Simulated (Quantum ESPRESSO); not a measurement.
# Te2Mo: orders under volume

How does volume change the magnetic state of Te2Mo?

Program: Quantum ESPRESSO 7.5. Level of theory: PBE with U = 2 eV on Mo d (ortho-atomic projectors); plane waves with GBRV 1.5 PBE potentials, no spin-orbit coupling. Results are calculated unless marked as measured.

## 1. The structure

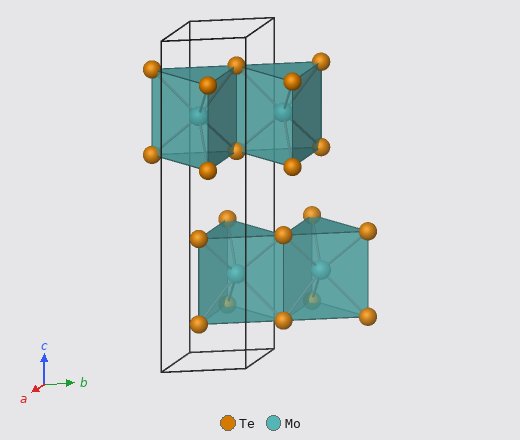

Start, viewed slightly off an axis; tellurium orange, molybdenum teal. 1×2×1 cells are drawn. Some periodic images of atoms are drawn too.

The cell comes from the Crystallography Open Database.

## 2. Volume 0.92, ferro ++

All lengths scale alike; the factor is that of the volume. Atoms keep their fractional places. Seeded atoms are those given a starting moment.

pw.in

```
&CONTROL
  calculation = 'scf'
  prefix = 'pwscf'
  outdir = './tmp'
  pseudo_dir = './pseudo'
  disk_io = 'nowf'
  tprnfor = .true.
  tstress = .true.
/
&SYSTEM
  ibrav = 0
  celldm(1) = 8
  nat = 6
  ntyp = 2
  ecutwfc = 40
  ecutrho = 280
  nbnd = 38
  occupations = 'smearing'
  smearing = 'fd'
  degauss = 0.00367493
  nspin = 2
  starting_magnetization(1) = 0
  starting_magnetization(2) = 0.1429
/
&ELECTRONS
  conv_thr = 1.2d-08
  electron_maxstep = 150
  mixing_beta = 0.3
/
ATOMIC_SPECIES
Te    127.6000 te_pbe_v1.uspp.F.UPF
Mo     95.9500 mo_pbe_v1.uspp.F.UPF
CELL_PARAMETERS alat
   0.8082741324407    0.0000000000000    0.0000000000000
  -0.4041370662203    0.6999859319181    0.0000000000000
   0.0000000000000    0.0000000000000    3.2103062409988
ATOMIC_POSITIONS crystal
Te      0.3333333333    0.6666666667    0.6210000000
Te      0.6666666667    0.3333333333    0.1210000000
Te      0.3333333333    0.6666666667    0.8790000000
Te      0.6666666667    0.3333333333    0.3790000000
Mo      0.3333333333    0.6666666667    0.2500000000
Mo      0.6666666667    0.3333333333    0.7500000000
K_POINTS automatic
8 8 2 0 0 0
HUBBARD {ortho-atomic}
U Mo-4d 2.0000
```

Command:

```console
> OMP_NUM_THREADS=1 mpirun -n 4 pw.x -nk 4 -in pw.in > pw.out
```

The program printed:

```text
Program PWSCF v.7.5 starts

     Message from routine setup:
     using ibrav=0 with symmetry is DISCOURAGED, use correct ibrav instead

     K-points division:     npool     =       4
     Subspace diagonalization in iterative solution of the eigenvalue problem:

     bravais-lattice index     =            0
     lattice parameter (alat)  =       8.0000  a.u.
     unit-cell volume          =     929.9603 (a.u.)^3
     number of atoms/cell      =            6
     number of atomic types    =            2
     number of electrons       =        52.00
     number of Kohn-Sham states=           38
     kinetic-energy cutoff     =      40.0000  Ry
     charge density cutoff     =     280.0000  Ry
     scf convergence threshold =      1.2E-08
     mixing beta               =       0.3000
     number of iterations used =            8  plain     mixing
     Exchange-correlation= SLA  PW   PBE  PBE
                           (   1   4   3   4   0   0   0)
     Hubbard projectors: ortho-atomic
     Hubbard parameters of DFT+U (Dudarev formulation) in eV:
     U(Mo-4d) =  2.0000

     Internal variables: lda_plus_u =T, lda_plus_u_kind = 0

     Internal variables: orbital_resolved =F, hub_pot_fix =F, apply_U = F

     celldm(1)=   8.000000  celldm(2)=   0.000000  celldm(3)=   0.000000
     celldm(4)=   0.000000  celldm(5)=   0.000000  celldm(6)=   0.000000

     crystal axes: (cart. coord. in units of alat)
               a(1) = (   0.808274   0.000000   0.000000 )
               a(2) = (  -0.404137   0.699986   0.000000 )
               a(3) = (   0.000000   0.000000   3.210306 )

     reciprocal axes: (cart. coord. in units 2 pi/alat)
               b(1) = (  1.237204  0.714300 -0.000000 )
               b(2) = (  0.000000  1.428600  0.000000 )
               b(3) = (  0.000000 -0.000000  0.311497 )

     PseudoPot. # 1 for Te read from file:
     te_pbe_v1.uspp.F.UPF
     Pseudo is Ultrasoft + core correction, Zval =  6.0

     PseudoPot. # 2 for Mo read from file:
     mo_pbe_v1.uspp.F.UPF
     Pseudo is Ultrasoft + core correction, Zval = 14.0

     atomic species   valence    mass     pseudopotential
     Te                6.00   127.60000     Te( 1.00)
     Mo               14.00    95.95000     Mo( 1.00)

     Starting magnetic structure
     atomic species   magnetization
     Te              0.000
     Mo              0.143

     24 Sym. Ops., with inversion, found (12 have fractional translation)

   Cartesian axes

     site n.     atom                  positions (alat units)
         1        Te     tau(   1) = (  -0.0000000   0.4666573   1.9936002  )
         2        Te     tau(   2) = (   0.4041371   0.2333286   0.3884471  )
         3        Te     tau(   3) = (  -0.0000000   0.4666573   2.8218592  )
         4        Te     tau(   4) = (   0.4041371   0.2333286   1.2167061  )
         5        Mo     tau(   5) = (  -0.0000000   0.4666573   0.8025766  )
         6        Mo     tau(   6) = (   0.4041371   0.2333286   2.4077297  )

     number of k points=    20  Fermi-Dirac smearing, width (Ry)=  0.0037
                       cart. coord. in units 2pi/alat
        k(    1) = (   0.0000000   0.0000000   0.0000000), wk =   0.0078125
        k(    2) = (   0.0000000   0.0000000  -0.1557484), wk =   0.0078125
        k(    3) = (   0.0000000   0.1785750   0.0000000), wk =   0.0468750
        k(    4) = (   0.0000000   0.1785750  -0.1557484), wk =   0.0468750
        k(    5) = (   0.0000000   0.3571500   0.0000000), wk =   0.0468750
        [... 15 further k-points ...]

     Dense  grid:    73541 G-vectors     FFT dimensions: (  36,  36, 144)

     Smooth grid:    31693 G-vectors     FFT dimensions: (  27,  27, 108)

     Generating pointlists ...
     new r_m :   0.2574 (alat units)  2.0589 (a.u.) for type    1
     new r_m :   0.2574 (alat units)  2.0589 (a.u.) for type    2

     Initial potential from superposition of free atoms

     starting charge      51.9970, renormalised to      52.0000

     STARTING HUBBARD OCCUPATIONS:

     =================== HUBBARD OCCUPATIONS ===================
     ------------------------ ATOM    5 ------------------------
     Tr[ns(  5)] (up, down, total) =   4.00000  0.00000  4.00000
     Atomic magnetic moment for atom   5 =   4.00000
     [... lines left out ...]
     ------------------------ ATOM    6 ------------------------
     Tr[ns(  6)] (up, down, total) =   4.00000  0.00000  4.00000
     Atomic magnetic moment for atom   6 =   4.00000
     [... lines left out ...]
     Number of occupied Hubbard levels =    8.0000

     Atomic wfc used for Hubbard projectors are orthogonalized

     Starting wfcs are   42 randomized atomic wfcs

     Self-consistent Calculation

     iteration #  1     ecut=    40.00 Ry     beta= 0.30
     Davidson diagonalization with overlap
     ethr =  1.00E-02,  avg # of iterations =  4.9

     =================== HUBBARD OCCUPATIONS ===================
     ------------------------ ATOM    5 ------------------------
     Tr[ns(  5)] (up, down, total) =   3.77885  2.44887  6.22772
     Atomic magnetic moment for atom   5 =   1.32997
     [... lines left out ...]
     ------------------------ ATOM    6 ------------------------
     Tr[ns(  6)] (up, down, total) =   3.77885  2.44887  6.22772
     Atomic magnetic moment for atom   6 =   1.32997
     [... lines left out ...]
     Number of occupied Hubbard levels =   12.4554

     total energy              =    -383.83942729 Ry
     estimated scf accuracy    <       1.32497885 Ry

     total magnetization       =     1.42 Bohr mag/cell
     absolute magnetization    =     3.63 Bohr mag/cell

     iteration #  2     ecut=    40.00 Ry     beta= 0.30
     Davidson diagonalization with overlap
     ethr =  2.55E-03,  avg # of iterations =  2.8

     total energy              =    -384.13581283 Ry
     estimated scf accuracy    <       1.69198004 Ry

     total magnetization       =     0.26 Bohr mag/cell
     absolute magnetization    =     1.59 Bohr mag/cell

     [... further iterations left out ...]

     iteration # 13     ecut=    40.00 Ry     beta= 0.30
     Davidson diagonalization with overlap
     ethr =  2.18E-10,  avg # of iterations =  2.1

     total energy              =    -384.35541715 Ry
     estimated scf accuracy    <       0.00000001 Ry

     total magnetization       =    -0.00 Bohr mag/cell
     absolute magnetization    =     0.00 Bohr mag/cell

     iteration # 14     ecut=    40.00 Ry     beta= 0.30
     Davidson diagonalization with overlap
     ethr =  2.71E-11,  avg # of iterations =  2.5

     Magnetic moment per site  (integrated on atomic sphere of radius R)
     atom   1 (R=0.257)  charge=  3.0729  magn= -0.0000
     atom   2 (R=0.257)  charge=  3.0729  magn= -0.0000
     atom   3 (R=0.257)  charge=  3.0729  magn= -0.0000
     atom   4 (R=0.257)  charge=  3.0729  magn= -0.0000
     atom   5 (R=0.257)  charge= 11.5792  magn=  0.0000
     atom   6 (R=0.257)  charge= 11.5792  magn=  0.0000

     End of self-consistent calculation

     =================== HUBBARD OCCUPATIONS ===================
     ------------------------ ATOM    5 ------------------------
     Tr[ns(  5)] (up, down, total) =   2.69756  2.69753  5.39509
     Atomic magnetic moment for atom   5 =   0.00004
     [... lines left out ...]
     ------------------------ ATOM    6 ------------------------
     Tr[ns(  6)] (up, down, total) =   2.69756  2.69753  5.39509
     Atomic magnetic moment for atom   6 =   0.00004
     [... lines left out ...]
     Number of occupied Hubbard levels =   10.7902

     [... lines left out ...]
     the Fermi energy is    11.7740 ev

!    total energy              =    -384.35541719 Ry
     estimated scf accuracy    <          5.0E-09 Ry
     smearing contrib. (-TS)   =      -0.00000500 Ry
     internal energy E=F+TS    =    -384.35541219 Ry

     The total energy is F=E-TS. E is the sum of the following terms:
     one-electron contribution =    -180.24430269 Ry
     hartree contribution      =     113.74100953 Ry
     xc contribution           =     -97.19349594 Ry
     ewald contribution        =    -221.02374237 Ry
     Hubbard energy            =       0.36511928 Ry

     total magnetization       =    -0.00 Bohr mag/cell
     absolute magnetization    =     0.00 Bohr mag/cell

     convergence has been achieved in  14 iterations

     Forces acting on atoms (cartesian axes, Ry/au):

     atom    1 type  1   force =     0.00000000    0.00000000   -0.06370029
     atom    2 type  1   force =    -0.00000000   -0.00000000   -0.06370029
     atom    3 type  1   force =     0.00000000    0.00000000    0.06370029
     atom    4 type  1   force =     0.00000000   -0.00000000    0.06370029
     atom    5 type  2   force =     0.00000000    0.00000000    0.00000000
     atom    6 type  2   force =     0.00000000    0.00000000   -0.00000000

     Total force =     0.127401     Total SCF correction =     0.000087

     Computing stress (Cartesian axis) and pressure

          total   stress  (Ry/bohr**3)                   (kbar)     P=      147.69
   0.00093376  -0.00000000  -0.00000000          137.36       -0.00       -0.00
  -0.00000000   0.00093376  -0.00000000           -0.00      137.36       -0.00
  -0.00000000  -0.00000000   0.00114450           -0.00       -0.00      168.36

=------------------------------------------------------------------------------=
   JOB DONE.
=------------------------------------------------------------------------------=
```

Elapsed: 85 s, on 4 MPI ranks of Intel Xeon at 2.70GHz, shared host; peak memory 0.72 GiB; 5.6 min of CPU time.

The spin moment in the atom's sphere vanishes on all atoms.

This step gave:

* smearing term TS: 6.81e-5 eV
* pressure: 14.77 GPa
* magnetization: 0 μB
* absolute magnetization: 0 μB
* final state: non-magnetic

## 3. Volume 0.92, antiferro q=(0,1/2,0) +-+-

The wavevector q is in fractions of the reciprocal vectors of the crystal's primitive cell, as the cells of these inputs are built from it; moments change sign between cells as cos(2π q·R).

pw.in

```
&CONTROL
  calculation = 'scf'
  prefix = 'pwscf'
  outdir = './tmp'
  pseudo_dir = './pseudo'
  disk_io = 'nowf'
  tprnfor = .true.
  tstress = .true.
/
&SYSTEM
  ibrav = 0
  celldm(1) = 8
  nat = 12
  ntyp = 3
  ecutwfc = 40
  ecutrho = 280
  nbnd = 68
  occupations = 'smearing'
  smearing = 'fd'
  degauss = 0.00367493
  nspin = 2
  starting_magnetization(1) = 0
  starting_magnetization(2) = 0.1429
  starting_magnetization(3) = -0.1429
/
&ELECTRONS
  conv_thr = 2.4d-08
  electron_maxstep = 150
  mixing_beta = 0.3
/
ATOMIC_SPECIES
Te    127.6000 te_pbe_v1.uspp.F.UPF
Mo1    95.9500 mo_pbe_v1.uspp.F.UPF
Mo2    95.9500 mo_pbe_v1.uspp.F.UPF
CELL_PARAMETERS alat
   0.8082741324407    0.0000000000000    0.0000000000000
  -0.8082741324407    1.3999718638338    0.0000000000000
   0.0000000000000    0.0000000000000    3.2103062409988
ATOMIC_POSITIONS crystal
Te      0.3333333333    0.3333333334    0.6210000000
Te      0.3333333333    0.8333333333    0.6210000000
Te      0.6666666667    0.1666666666    0.1210000000
Te      0.6666666667    0.6666666666    0.1210000000
Te      0.3333333333    0.3333333334    0.8790000000
Te      0.3333333333    0.8333333333    0.8790000000
Te      0.6666666667    0.1666666666    0.3790000000
Te      0.6666666667    0.6666666666    0.3790000000
Mo1     0.3333333333    0.3333333334    0.2500000000
Mo2     0.3333333333    0.8333333333    0.2500000000
Mo1     0.6666666667    0.1666666666    0.7500000000
Mo2     0.6666666667    0.6666666666    0.7500000000
K_POINTS automatic
8 4 2 0 0 0
HUBBARD {ortho-atomic}
U Mo1-4d 2.0000
U Mo2-4d 2.0000
```

The program printed:

```text
     [... lines left out ...]
Program PWSCF v.7.5 starts
     [... lines left out ...]
     number of atoms/cell      =           12
     [... lines left out ...]
     number of electrons       =       104.00
     number of Kohn-Sham states=           68
     kinetic-energy cutoff     =      40.0000  Ry
     charge density cutoff     =     280.0000  Ry
     scf convergence threshold =      2.4E-08
     [... lines left out ...]
      8 Sym. Ops., with inversion, found ( 6 have fractional translation)
     [... lines left out ...]
     number of k points=    26  Fermi-Dirac smearing, width (Ry)=  0.0037
     [... lines left out ...]
     iteration # 19     ecut=    40.00 Ry     beta= 0.30
     [... lines left out ...]
     Magnetic moment per site  (integrated on atomic sphere of radius R)
     atom   1 (R=0.257)  charge=  3.0729  magn= -0.0000
     atom   2 (R=0.257)  charge=  3.0729  magn=  0.0000
     atom   3 (R=0.257)  charge=  3.0729  magn= -0.0000
     atom   4 (R=0.257)  charge=  3.0729  magn=  0.0000
     atom   5 (R=0.257)  charge=  3.0729  magn= -0.0000
     atom   6 (R=0.257)  charge=  3.0729  magn=  0.0000
     atom   7 (R=0.257)  charge=  3.0729  magn= -0.0000
     atom   8 (R=0.257)  charge=  3.0729  magn=  0.0000
     atom   9 (R=0.257)  charge= 11.5792  magn=  0.0002
     atom  10 (R=0.257)  charge= 11.5792  magn= -0.0002
     atom  11 (R=0.257)  charge= 11.5792  magn=  0.0002
     atom  12 (R=0.257)  charge= 11.5792  magn= -0.0002
     [... lines left out ...]
     Tr[ns(  9)] (up, down, total) =   2.69769  2.69739  5.39508
     [... lines left out ...]
     Tr[ns( 10)] (up, down, total) =   2.69740  2.69770  5.39510
     [... lines left out ...]
     Tr[ns( 11)] (up, down, total) =   2.69769  2.69739  5.39508
     [... lines left out ...]
     Tr[ns( 12)] (up, down, total) =   2.69740  2.69770  5.39510
     [... lines left out ...]
     the Fermi energy is    11.7740 ev
!    total energy              =    -768.71083439 Ry
     estimated scf accuracy    <          3.4E-09 Ry
     smearing contrib. (-TS)   =      -0.00001000 Ry
     [... lines left out ...]
     total magnetization       =    -0.00 Bohr mag/cell
     absolute magnetization    =     0.00 Bohr mag/cell
     convergence has been achieved in  19 iterations
     [... lines left out ...]
     Total force =     0.180182     Total SCF correction =     0.000048
     [... lines left out ...]
          total   stress  (Ry/bohr**3)                   (kbar)     P=      147.71
     [... lines left out ...]
```

The job ended after 8.7 min (4 MPI ranks; peak memory 1.7 GiB).

Spin moment in the atom's sphere by atom:

```csv
atom,spin moment in the atom's sphere (μB)
Te1,0.0000
Te2,0.0000
Te3,0.0000
Te4,0.0000
Te5,0.0000
Te6,0.0000
Te7,0.0000
Te8,0.0000
Mo9,0.0002
Mo10,-0.0002
Mo11,0.0002
Mo12,-0.0002
```

Read from the output:

```
smearing term TS       : 1.36e-4 eV
pressure               : 14.77 GPa
magnetization          : 0 μB
absolute magnetization : 0 μB
final state            : non-magnetic
```

## 4. Volume 0.92, no spin polarisation

pw.in

```
&CONTROL
  calculation = 'scf'
  prefix = 'pwscf'
  outdir = './tmp'
  pseudo_dir = './pseudo'
  disk_io = 'nowf'
  tprnfor = .true.
  tstress = .true.
/
&SYSTEM
  ibrav = 0
  celldm(1) = 8
  nat = 6
  ntyp = 2
  ecutwfc = 40
  ecutrho = 280
  nbnd = 36
  occupations = 'smearing'
  smearing = 'fd'
  degauss = 0.00367493
/
&ELECTRONS
  conv_thr = 1.2d-08
  electron_maxstep = 150
  mixing_beta = 0.3
/
ATOMIC_SPECIES
Te    127.6000 te_pbe_v1.uspp.F.UPF
Mo     95.9500 mo_pbe_v1.uspp.F.UPF
CELL_PARAMETERS alat
   0.8082741324407    0.0000000000000    0.0000000000000
  -0.4041370662203    0.6999859319181    0.0000000000000
   0.0000000000000    0.0000000000000    3.2103062409988
ATOMIC_POSITIONS crystal
Te      0.3333333333    0.6666666667    0.6210000000
Te      0.6666666667    0.3333333333    0.1210000000
Te      0.3333333333    0.6666666667    0.8790000000
Te      0.6666666667    0.3333333333    0.3790000000
Mo      0.3333333333    0.6666666667    0.2500000000
Mo      0.6666666667    0.3333333333    0.7500000000
K_POINTS automatic
8 8 2 0 0 0
HUBBARD {ortho-atomic}
U Mo-4d 2.0000
```

The program printed:

```text
     [... lines left out ...]
Program PWSCF v.7.5 starts
     [... lines left out ...]
     number of atoms/cell      =            6
     [... lines left out ...]
     number of electrons       =        52.00
     number of Kohn-Sham states=           36
     kinetic-energy cutoff     =      40.0000  Ry
     charge density cutoff     =     280.0000  Ry
     scf convergence threshold =      1.2E-08
     [... lines left out ...]
     24 Sym. Ops., with inversion, found (12 have fractional translation)
     [... lines left out ...]
     number of k points=    20  Fermi-Dirac smearing, width (Ry)=  0.0037
     [... lines left out ...]
     iteration # 13     ecut=    40.00 Ry     beta= 0.30
     [... lines left out ...]
     Tr[ns(  5)] =   5.39508
     [... lines left out ...]
     Tr[ns(  6)] =   5.39508
     [... lines left out ...]
     the Fermi energy is    11.7740 ev
!    total energy              =    -384.35542220 Ry
     estimated scf accuracy    <          5.9E-10 Ry
     smearing contrib. (-TS)   =      -0.00000500 Ry
     [... lines left out ...]
     convergence has been achieved in  13 iterations
     [... lines left out ...]
     Total force =     0.127414     Total SCF correction =     0.000056
     [... lines left out ...]
          total   stress  (Ry/bohr**3)                   (kbar)     P=      147.69
     [... lines left out ...]
```

Wall time 49 s (4 MPI ranks); peak memory 0.69 GiB; 3.2 min of CPU time.

Numbers from this step:

```yaml
smearing_term_ts: 6.81e-5 eV
pressure: 14.77 GPa
final_state: non-magnetic (no spin polarisation)
```

(Part 1 of 2 ends here.)

[Logs and program files are shortened in this print: banners, set-up blocks, solver, clock and traceback lines can be left out without a mark of their own.]

[Logs are printed without paths, hosts, clocks, repeated set-up lines and the standing remarks that a program may print on its own settings, such as how far it seeks lower states.]

[Hosts, paths, dates, database ids (printed as entryN), source tags and the programs' standing remarks are cut or masked in the printed files.]

[Where a cell is said to come from a database of computed structures, the database is the Materials Project.]
